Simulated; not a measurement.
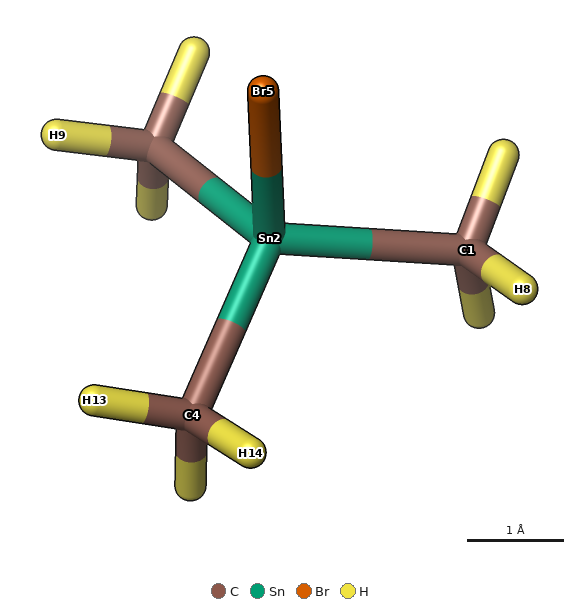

*The input geometry (stick view, seen at a tilt; atoms are numbered from 1 in the order of the input). Sticks mark near contacts.*

Bond lengths as drawn: Br–Sn 2.51 Å, C–H 1.09 Å and C–Sn 2.13 Å.

## Run report: C₃H₉BrSn, molecular dynamics

System: C₃H₉BrSn.
Method: RKS PBE/def2-SVP.

The geometry comes from this level: PBE0-D4/def2-TZVP. Figures and captions count atoms from 1; the log counts them from 0 in places.

Input
```yaml
crystal:
  periodic: [false, false, false]
  atoms:
    - {symbol: C, position_ang: [-1.824554, 0.958234, 0.176330]}
    - {symbol: Sn, position_ang: [0.157157, 0.258788, -0.195643]}
    - {symbol: C, position_ang: [1.341920, 0.097118, 1.572124]}
    - {symbol: C, position_ang: [0.220618, -1.489506, -1.418022]}
    - {symbol: Br, position_ang: [1.248745, 2.060293, -1.560963]}
    - {symbol: H, position_ang: [-2.374985, 0.228216, 0.772237]}
    - {symbol: H, position_ang: [-1.782745, 1.903884, 0.716324]}
    - {symbol: H, position_ang: [-2.341565, 1.111382, -0.770691]}
    - {symbol: H, position_ang: [2.364643, -0.166475, 1.303526]}
    - {symbol: H, position_ang: [0.933261, -0.672492, 2.229171]}
    - {symbol: H, position_ang: [1.346398, 1.051942, 2.097370]}
    - {symbol: H, position_ang: [-0.230942, -2.332333, -0.891955]}
    - {symbol: H, position_ang: [1.256111, -1.729627, -1.658205]}
    - {symbol: H, position_ang: [-0.326861, -1.308821, -2.342804]}
basis:
  gaussian: {orbitals: def2-SVP}
hamiltonian: {xc: {name: PBE}}
md: {timestep: 0.5 fs, n_steps: 20, ensemble: nvt_langevin, temperature: 500, initial_velocities: maxwell_boltzmann, friction: 0.01, seed: 151}
```

Run as:
```bash
dft run in.yaml --threads 2 --pin off --events-out ev --progress --plain --max-ram 32768MiB --backend cpu
```

Log
```
Functional definition: PBE
  name "PBE"
  cite "Perdew, Burke & Ernzerhof, Phys. Rev. Lett. 77, 3865 (1996) doi:10.1103/PhysRevLett.77.3865"
  parent pbe
  parameter kappa = 0.804
  parameter beta = 0.06672455060314922
  exchange = pbe_x(kappa = kappa, mu = beta*pi^2/3)
  correlation = pbe_c(beta = beta)
1632 factors; their error is unknown
mean field evaluation 1: about -79090.6995 eV, gradient 9.0e1 eV
mean field evaluation 2: about -79063.2665 eV, gradient 1.2e2 eV
mean field evaluation 4: about -79110.6044 eV, gradient 8.0e0 eV
mean field evaluation 8: about -79110.7634 eV, gradient 4.2e-1 eV
mean field evaluation 16: about -79110.6794 eV, gradient 1.4e-3 eV
mean field -79110.67936045 eV, -2907.2638433521 hartree, gradient 4.9e-5 eV, S^2 0.000000; 0 other end points of the search recorded, 0 dependent functions left out
the calculation of the forces begins
reference -79110.67940396 eV, -2907.2638449512 hartree; 42, 42 occupied and 103, 103 virtual orbitals, 1632 factors
md step     0: t =     0.00 fs  T =   464.3 K  F+E_penalty+E_count = -79110.67936045 eV  E_kin = 0.840190 eV  (28 SCF iters)
these checks for a lower state are left out or cut short: starts, cluster_reference, orbital_swaps, neighbouring_geometries, increment
1632 factors; their error is unknown
mean field -79110.63634401 eV, -2907.2622625272 hartree, gradient 2.1e-5 eV, S^2 0.000000; 0 other end points of the search recorded, 0 dependent functions left out
[... from here on the field's lines of each further geometry are left out, up to the last ...]
md step     1: t =     0.50 fs  T =   419.1 K  F+E_penalty+E_count = -79110.63634401 eV  E_kin = 0.758347 eV  (30 SCF iters)
md step     2: t =     1.00 fs  T =   386.0 K  F+E_penalty+E_count = -79110.57099299 eV  E_kin = 0.698434 eV  (29 SCF iters)
md step     3: t =     1.50 fs  T =   351.2 K  F+E_penalty+E_count = -79110.50483173 eV  E_kin = 0.635599 eV  (30 SCF iters)
md step     4: t =     2.00 fs  T =   326.4 K  F+E_penalty+E_count = -79110.45933955 eV  E_kin = 0.590603 eV  (30 SCF iters)
md step     5: t =     2.50 fs  T =   339.7 K  F+E_penalty+E_count = -79110.44640733 eV  E_kin = 0.614697 eV  (29 SCF iters)
md step     6: t =     3.00 fs  T =   354.3 K  F+E_penalty+E_count = -79110.45868169 eV  E_kin = 0.641113 eV  (30 SCF iters)
md step     7: t =     3.50 fs  T =   343.0 K  F+E_penalty+E_count = -79110.47746007 eV  E_kin = 0.620774 eV  (31 SCF iters)
md step     8: t =     4.00 fs  T =   338.5 K  F+E_penalty+E_count = -79110.48648912 eV  E_kin = 0.612610 eV  (31 SCF iters)
md step     9: t =     4.50 fs  T =   352.9 K  F+E_penalty+E_count = -79110.47308459 eV  E_kin = 0.638540 eV  (30 SCF iters)
md step    10: t =     5.00 fs  T =   310.1 K  F+E_penalty+E_count = -79110.43392057 eV  E_kin = 0.561252 eV  (30 SCF iters)
md step    11: t =     5.50 fs  T =   269.1 K  F+E_penalty+E_count = -79110.38006344 eV  E_kin = 0.487063 eV  (31 SCF iters)
md step    12: t =     6.00 fs  T =   222.6 K  F+E_penalty+E_count = -79110.32398193 eV  E_kin = 0.402777 eV  (31 SCF iters)
md step    13: t =     6.50 fs  T =   190.6 K  F+E_penalty+E_count = -79110.28255883 eV  E_kin = 0.344927 eV  (30 SCF iters)
md step    14: t =     7.00 fs  T =   200.3 K  F+E_penalty+E_count = -79110.26379035 eV  E_kin = 0.362426 eV  (31 SCF iters)
md step    15: t =     7.50 fs  T =   196.3 K  F+E_penalty+E_count = -79110.26753757 eV  E_kin = 0.355318 eV  (31 SCF iters)
md step    16: t =     8.00 fs  T =   214.7 K  F+E_penalty+E_count = -79110.29377981 eV  E_kin = 0.388462 eV  (31 SCF iters)
md step    17: t =     8.50 fs  T =   243.4 K  F+E_penalty+E_count = -79110.33768107 eV  E_kin = 0.440506 eV  (31 SCF iters)
md step    18: t =     9.00 fs  T =   273.7 K  F+E_penalty+E_count = -79110.39048243 eV  E_kin = 0.495332 eV  (30 SCF iters)
md step    19: t =     9.50 fs  T =   299.1 K  F+E_penalty+E_count = -79110.44413772 eV  E_kin = 0.541202 eV  (31 SCF iters)
the calculation of the forces begins
reference -79110.49162497 eV, -2907.2569442006 hartree; 42, 42 occupied and 103, 103 virtual orbitals, 1632 factors
1632 factors; their error is unknown
mean field evaluation 192: about -79110.4916 eV, gradient 5.4e-2 eV
mean field -79110.49158157 eV, -2907.2569426056 hartree, gradient 2.2e-5 eV, S^2 0.000000; 1 other end points of the search recorded, 0 dependent functions left out
the calculation of the forces begins
reference -79110.49162497 eV, -2907.2569442006 hartree; 42, 42 occupied and 103, 103 virtual orbitals, 1632 factors
md step    20: t =    10.00 fs  T =   316.6 K  F+E_penalty+E_count = -79110.49158157 eV  E_kin = 0.572919 eV  (30 SCF iters)
```

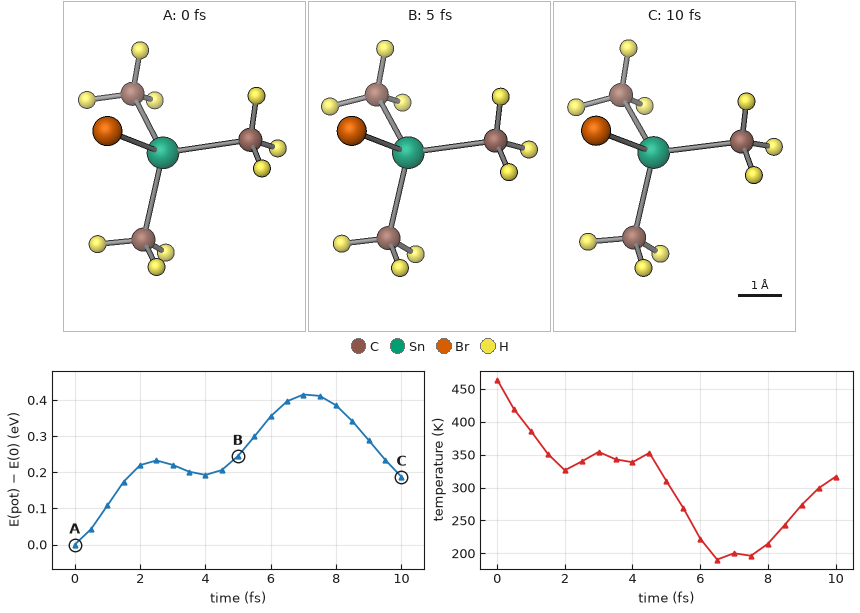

*Frames of the molecular dynamics (ball-and-stick, seen at a tilt) above the curves, on which the letters mark them.*

The trajectory kept here has 21 frames over 10 fs. The temperature starts at 464 K, ranges from 191 to 464 K and averages 249 K over the second half. The potential energy ends 0.188 eV above its first value. After an unweighted best fit of the last frame on the first, the root-mean-square displacement is 0.13 Å.

```
Total energy: -79110.49162497 eV, -2907.2569442006 hartree
Atom 0 at    -1.846475     0.862970     0.238328 Å, force    -1.278833    -0.197800    -1.698096 eV/Å
Atom 1 at     0.146573     0.272452    -0.187755 Å, force     0.129441     0.196432     0.447009 eV/Å
Atom 2 at     1.395216     0.071697     1.550212 Å, force    -0.705518     0.590450     0.509499 eV/Å
Atom 3 at     0.221713    -1.500154    -1.334889 Å, force     0.163480    -0.023225    -1.919666 eV/Å
Atom 4 at     1.265280     2.071288    -1.585902 Å, force    -0.057147     0.095874    -0.080700 eV/Å
Atom 5 at    -2.485820     0.234090     0.883901 Å, force     0.344071    -0.100674     0.303344 eV/Å
Atom 6 at    -1.817453     1.890141     0.567835 Å, force    -0.086876     0.862719     0.598159 eV/Å
Atom 7 at    -2.404562     0.902851    -0.756410 Å, force     0.484576    -0.058313     0.679506 eV/Å
Atom 8 at     2.350286    -0.203544     1.104169 Å, force     0.682975    -0.155825     0.287918 eV/Å
Atom 9 at     0.935165    -0.744384     2.135769 Å, force     0.241321    -0.266527     0.054346 eV/Å
Atom 10 at     1.441874     0.972475     2.224940 Å, force     0.137811    -0.397683    -0.634002 eV/Å
Atom 11 at    -0.340726    -2.313999    -0.896240 Å, force    -0.351745    -0.649635     0.662085 eV/Å
Atom 12 at     1.278258    -1.818943    -1.497103 Å, force    -0.282208     0.048433     0.004651 eV/Å
Atom 13 at    -0.270568    -1.344756    -2.353129 Å, force     0.578653     0.055774     0.785948 eV/Å
Dipole moment:    -0.309899    -0.467481     0.326795 e Å
```

Trajectory as extended XYZ (Å, eV, eV/Å), 7 of the 21 frames kept, from step=0 to step=20
```
14
Properties=species:S:1:pos:R:3:forces:R:3 step=0 time_fs=0.0 energy=-79110.67936 temperature=464.3
C    -1.8246    0.9582    0.1763    0.0971  -0.0617  -0.0036
Sn    0.1572    0.2588   -0.1956   -0.0162  -0.0266   0.0201
C     1.3419    0.0971    1.5721   -0.0800  -0.0135  -0.0819
C     0.2206   -1.4895   -1.4180   -0.0172   0.0752   0.0855
Br    1.2487    2.0603   -1.5610    0.2075   0.3425  -0.2596
H    -2.3750    0.2282    0.7722   -0.2909  -0.3736   0.3084
H    -1.7827    1.9039    0.7163    0.0155   0.4943   0.2814
H    -2.3416    1.1114   -0.7707   -0.2748   0.0826  -0.4913
H     2.3646   -0.1665    1.3035    0.5359  -0.1368  -0.1342
H     0.9333   -0.6725    2.2292   -0.2062  -0.3970   0.3449
H     1.3464    1.0519    2.0974    0.0067   0.4963   0.2783
H    -0.2309   -2.3323   -0.8920   -0.2325  -0.4405   0.2665
H     1.2561   -1.7296   -1.6582    0.5387  -0.1300  -0.1292
H    -0.3269   -1.3088   -2.3428   -0.2837   0.0888  -0.4852
14
Properties=species:S:1:pos:R:3:forces:R:3 step=3 time_fs=1.5 energy=-79110.50483 temperature=351.2
C    -1.8253    0.9407    0.1884    0.2800   1.2393  -0.0503
Sn    0.1557    0.2603   -0.1950   -0.0102   0.0027   0.1485
C     1.3482    0.0900    1.5722    0.2209  -1.2783  -1.8598
C     0.2237   -1.4888   -1.4043   -0.1683  -0.7547   0.9449
Br    1.2509    2.0623   -1.5646    0.1605   0.3004  -0.2259
H    -2.4133    0.2421    0.7543   -0.4526  -0.7517   0.8822
H    -1.7778    1.9389    0.6966   -0.0933  -0.4622  -0.1116
H    -2.3544    1.0664   -0.7536   -0.2137   0.2098  -0.6824
H     2.3569   -0.1737    1.2398    0.3805  -0.1702   0.1029
H     0.9207   -0.6579    2.2024   -0.4063  -1.1728   0.7951
H     1.3563    0.9842    2.0932    0.1116   2.5282   1.3167
H    -0.2760   -2.3458   -0.8904    0.2464   0.1943  -0.0097
H     1.2541   -1.7445   -1.6429    0.5868  -0.2024  -0.0654
H    -0.3077   -1.3285   -2.3184   -0.6424   0.3175  -1.1853
14
Properties=species:S:1:pos:R:3:forces:R:3 step=7 time_fs=3.5 energy=-79110.47746 temperature=343.0
C    -1.8252    0.9170    0.2022   -0.5871   1.3543   0.1752
Sn    0.1536    0.2621   -0.1937   -0.0112   0.0586   0.2500
C     1.3597    0.0830    1.5666    0.2291  -1.2954  -1.2918
C     0.2267   -1.4881   -1.3856   -0.3376  -1.4557   0.5565
Br    1.2544    2.0644   -1.5699    0.1000   0.2458  -0.1808
H    -2.4762    0.2334    0.7684    0.2295  -0.1345   0.5972
H    -1.7765    1.9645    0.6594   -0.1813  -1.0915  -0.2195
H    -2.3759    1.0141   -0.7407    0.0026   0.2302  -0.5710
H     2.3624   -0.1830    1.1478   -0.2635  -0.0396   0.6688
H     0.8920   -0.6755    2.2041    0.1899  -0.5772   0.1261
H     1.3680    0.9783    2.1239    0.2460   1.7655   0.8192
H    -0.3279   -2.3554   -0.8861    0.7303   0.7212  -0.2248
H     1.2684   -1.7655   -1.6273    0.0473  -0.1343   0.1348
H    -0.2971   -1.3475   -2.3210   -0.3939   0.3527  -0.8397
14
Properties=species:S:1:pos:R:3:forces:R:3 step=10 time_fs=5.0 energy=-79110.43392 temperature=310.1
C    -1.8257    0.9015    0.2111   -1.5303   0.8902   0.1909
Sn    0.1520    0.2639   -0.1924   -0.0120   0.0917   0.2892
C     1.3691    0.0775    1.5593   -0.1228  -0.1212   0.4865
C     0.2269   -1.4903   -1.3699   -0.5185  -1.3907  -0.7093
Br    1.2567    2.0650   -1.5741    0.0627   0.2106  -0.1539
H    -2.5162    0.2204    0.7990    0.9010   0.4549   0.1209
H    -1.7787    1.9634    0.6352   -0.2136  -1.1073  -0.1567
H    -2.3949    0.9759   -0.7404    0.2638   0.2011  -0.1963
H     2.3679   -0.1850    1.0996   -0.4835   0.0209   0.9528
H     0.8750   -0.7094    2.2154    0.7981   0.2833  -0.6008
H     1.3775    1.0183    2.1740    0.2681  -0.3563  -0.5192
H    -0.3499   -2.3500   -0.8862    0.7788   0.6687  -0.1696
H     1.2822   -1.7736   -1.6121   -0.3897  -0.0665   0.2493
H    -0.2994   -1.3505   -2.3465    0.1978   0.2208   0.2160
14
Properties=species:S:1:pos:R:3:forces:R:3 step=13 time_fs=6.5 energy=-79110.28256 temperature=190.6
C    -1.8273    0.8891    0.2210   -2.1131   0.4242  -0.3375
Sn    0.1507    0.2663   -0.1910    0.0037   0.1197   0.3233
C     1.3792    0.0737    1.5534   -0.5052   0.6853   1.5016
C     0.2266   -1.4942   -1.3562   -0.3737  -0.9970  -1.8133
Br    1.2586    2.0655   -1.5777    0.0322   0.1830  -0.1365
H    -2.5306    0.2154    0.8292    1.1434   0.6463  -0.1265
H    -1.7863    1.9460    0.6137   -0.1926  -0.6982   0.0469
H    -2.4075    0.9518   -0.7501    0.5540   0.1162   0.3571
H     2.3624   -0.1890    1.0729   -0.2926   0.0037   0.9774
H     0.8727   -0.7323    2.2101    1.0302   0.6455  -0.8425
H     1.3937    1.0497    2.2183    0.2533  -1.5383  -1.3313
H    -0.3551   -2.3377   -0.8909    0.5503   0.3118   0.0419
H     1.2951   -1.7823   -1.5888   -0.7258   0.0082   0.2905
H    -0.2987   -1.3478   -2.3723    0.6360   0.0896   1.0489
14
Properties=species:S:1:pos:R:3:forces:R:3 step=17 time_fs=8.5 energy=-79110.33768 temperature=243.4
C    -1.8363    0.8750    0.2326   -1.9750  -0.0884  -1.2530
Sn    0.1483    0.2696   -0.1891    0.0425   0.1974   0.3958
C     1.3893    0.0714    1.5490   -0.9041   0.9663   1.5437
C     0.2233   -1.4969   -1.3407    0.0029  -0.3984  -2.3291
Br    1.2622    2.0680   -1.5825   -0.0177   0.1335  -0.1062
H    -2.5153    0.2244    0.8624    0.8544   0.3784  -0.0399
H    -1.8026    1.9141    0.5836   -0.1316   0.2257   0.4087
H    -2.4112    0.9273   -0.7615    0.6728  -0.0068   0.7913
H     2.3480   -0.1932    1.0781    0.3941  -0.1307   0.6006
H     0.8976   -0.7419    2.1734    0.7641   0.3524  -0.5182
H     1.4173    1.0241    2.2387    0.1979  -1.4184  -1.3503
H    -0.3492   -2.3209   -0.8968    0.0202  -0.3022   0.4283
H     1.2925   -1.8013   -1.5402   -0.6883   0.0716   0.1745
H    -0.2884   -1.3426   -2.3737    0.7680   0.0197   1.2539
14
Properties=species:S:1:pos:R:3:forces:R:3 step=20 time_fs=10.0 energy=-79110.49158 temperature=316.6
C    -1.8465    0.8630    0.2383   -1.2788  -0.1978  -1.6981
Sn    0.1466    0.2725   -0.1878    0.1294   0.1964   0.4470
C     1.3952    0.0717    1.5502   -0.7055   0.5905   0.5095
C     0.2217   -1.5002   -1.3349    0.1635  -0.0232  -1.9197
Br    1.2653    2.0713   -1.5859   -0.0571   0.0959  -0.0807
H    -2.4858    0.2341    0.8839    0.3441  -0.1007   0.3033
H    -1.8175    1.8901    0.5678   -0.0869   0.8627   0.5982
H    -2.4046    0.9029   -0.7564    0.4846  -0.0583   0.6795
H     2.3503   -0.2035    1.1042    0.6830  -0.1558   0.2879
H     0.9352   -0.7444    2.1358    0.2413  -0.2665   0.0543
H     1.4419    0.9725    2.2249    0.1378  -0.3977  -0.6340
H    -0.3407   -2.3140   -0.8962   -0.3517  -0.6496   0.6621
H     1.2783   -1.8189   -1.4971   -0.2822   0.0484   0.0047
H    -0.2706   -1.3448   -2.3531    0.5787   0.0558   0.7859
```

Results in brief

```json
{"quantity": "outcome", "value": "finished"}
{"quantity": "mean temperature over the second half", "value": "249 K"}
{"quantity": "trajectory", "value": "20 steps, 10 fs"}
{"quantity": "ensemble", "value": "nvt_langevin"}
{"quantity": "temperature in the input", "value": "500 K"}
{"quantity": "time step", "value": "0.5 fs"}
{"quantity": "potential energy (last step)", "value": "−79110.4916 eV"}
{"quantity": "SCF solution under orbital rotations (last step)", "value": "stable"}
{"quantity": "largest force (length of the vector) (last step)", "value": "2.135 eV/Å"}
{"quantity": "dipole moment (last step)", "value": "3.12 D"}
{"quantity": "hardware", "value": "2 CPU threads, shared host"}
{"quantity": "wall time", "value": "57 s (CPU time 1.8 min)"}
{"quantity": "peak memory", "value": "0.55 GiB"}
```

So short a trajectory is not equilibrated. The logged temperature at the start can lie below the typed one, since it is counted over all degrees of freedom. The temperature stays far from the 500 K of the thermostat over the second half: the run isn't equilibrated.

Hardware used: 2 threads of AMD EPYC 7R13. The machine was shared, and the program was a development build.
